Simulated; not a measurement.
Start from this file.

```
Cu
1.0
     3.62975    0.00000    0.00000
     0.00000    3.62975    0.00000
     0.00000    0.00000    3.62975
Cu
4
Direct
  0.00000 0.00000 0.00000
  0.00000 0.50000 0.50000
  0.50000 0.00000 0.50000
  0.50000 0.50000 0.00000
```

**Describe the structure that this file defines.**

The element is copper. The symmetry is that of Fm-3m (No. 225), on a face-centred cubic lattice. Its structure type: face-centred cubic (Cu type). The cell holds four atoms. The coordination shell of Cu holds twelve Cu in a cuboctahedral arrangement at 2.57 Å. The bonds build a three-dimensional framework.

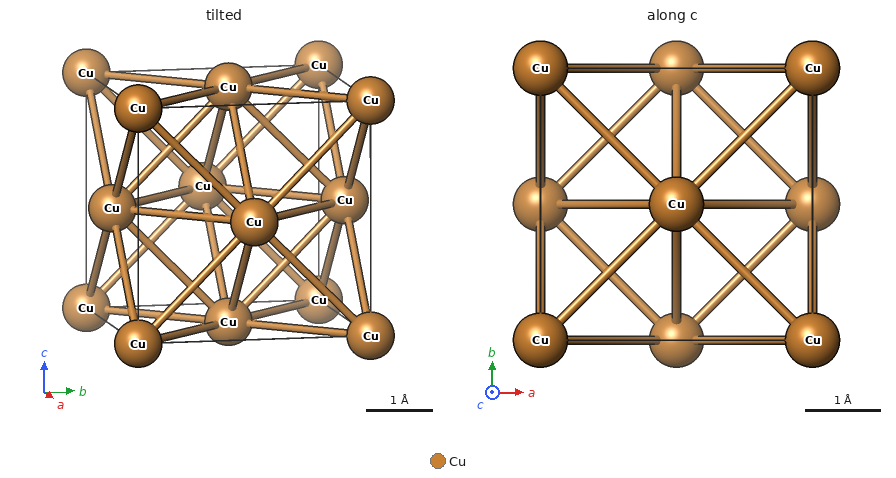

Drawn in the ball-and-stick manner and seen slightly off an axis and along the c axis. The conventional unit cell is outlined; an atom on or near a face, edge or corner is repeated at each equivalent position. Colours: copper orange.

The initial geometry was a structure as deposited in the Crystallography Open Database. Earlier steps of the study, as a rule a relaxation of our own, may have changed the cell and positions, so they can lie some per cent off the listed ones. A calculation with the program used it as input.

Run time: a run of the PBE single point behind this (8 atoms in its input) took 2.3 min on one thread of Intel Xeon at 2.5 GHz (Skylake/Cascade Lake), with a peak memory of 0.85 GiB. The command was `dft run input.yaml --threads 1 --pin off --max-ram 2560MiB --backend cpu --events-out ev --progress --plain --runs-dir out`. The host was shared, so the time is rough. The program was a development build.
